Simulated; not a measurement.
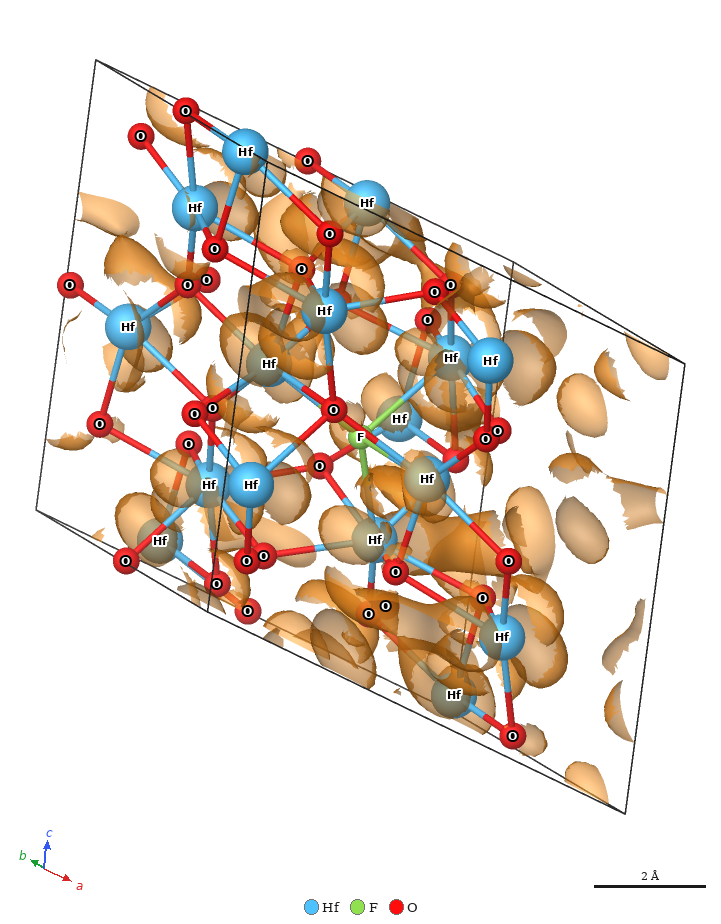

F on an oxygen site in HfO2 (48-site supercell, charge +1 at the neutral defect's positions). Change of density from the neutral defect, for each electron removed, positive where density is lost: orange surfaces at +0.004, none at −0.004 1/Å³, in the supercell (defect at the centre) seen slightly off an axis (the regions close to the nuclei are left out). Cores are masked to 1.0 Å (Hf), 0.6 Å (F) and 0.6 Å (O).

Host space group P2_1/c; k mesh 2×2×2, Gaussian smearing of 0.05 eV; spin-polarised; the charge is compensated by a uniform background, with no correction for the cell's size. Periodic copies of the defect are only 8.5 Å apart, so its states may overlap. The defect started at one place with small seeded moments; other sites and spin states weren't tried.

Computed with an electronic-structure code, DFT PBE, scalar-relativistic, plane waves, PAW.

Core electrons are frozen (PAW), so the fields are smoothed inside the atomic spheres.

**Does the defect hold the charge?**

The map is the change of the whole density, so it holds the host's screening as well as the carrier: under 10 % of it stands above the even share that like atoms far from the site hold, and about 25 % lies on the 13 atoms within 3.0 Å of the site, out of 48. Shares are sums over atomic cells sized by the Bader volumes. Neither charge state keeps a moment in this calculation; in the one with an odd electron count both spins share partly filled bands, which isn't shown to be the ground state. The neutral cell has no gap at its Fermi level: its highest electrons sit in a partly filled band, so moments needn't be whole; PBE's narrow gaps, its spreading of carriers and the small cell can add to this.

Time and hardware: 4 timed runs behind this (inputs of 48 atoms) needed 35 s to 17 min of wall time each, on 4 threads of AMD EPYC 7R43 (Zen 3). Launch command: `dft run input.yaml --threads 4 --pin off --max-ram 10240MiB --backend cpu --events-out ev --progress --plain --runs-dir out`. The machines were shared, so the times are rough. The program was a development build.
